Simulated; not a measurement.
# A hop: V_O in SnO₂

An O vacancy in SnO₂ (P4₂/mnm), in a supercell of 72 atoms. A path for an O atom between two relaxed sites was found by the nudged elastic band method with five images, the highest of which climbs to the saddle (PBEsol). Points are images; the line only guides the eye.

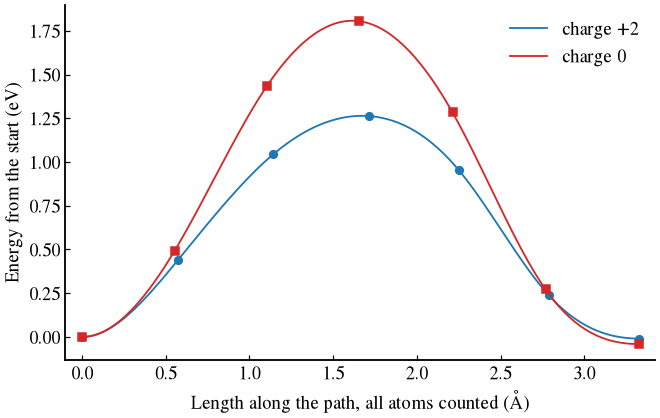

The hop is easiest in charge state +2 and hardest in 0. The barrier in charge state +2 is 1.26 eV, the same both ways to within 0.01 eV. At the highest image the moving O atom is 1.97 Å from its nearest neighbour, a Sn atom, against 2.04 Å at the start. The barrier in charge state 0 is 1.80 eV forwards and 1.85 eV back; the end lies 0.04 eV below the start. With an assumed attempt frequency of 10¹³ per second, that means about 250 hops per second at 600 K in charge state +2. No image-charge correction is applied; it largely cancels along a path at fixed charge.

Values given without a source come from calculations.

Run times and hardware (nudged elastic band, PBEsol, Sn24O47, 71 atoms, k-mesh 1×1×1, cutoff 420 eV), all on 4 threads of Arm Neoverse V1, shared host:

| charge | wall time |
| --- | --- |
| +2 | 22 min |
| 0 | 19 min |
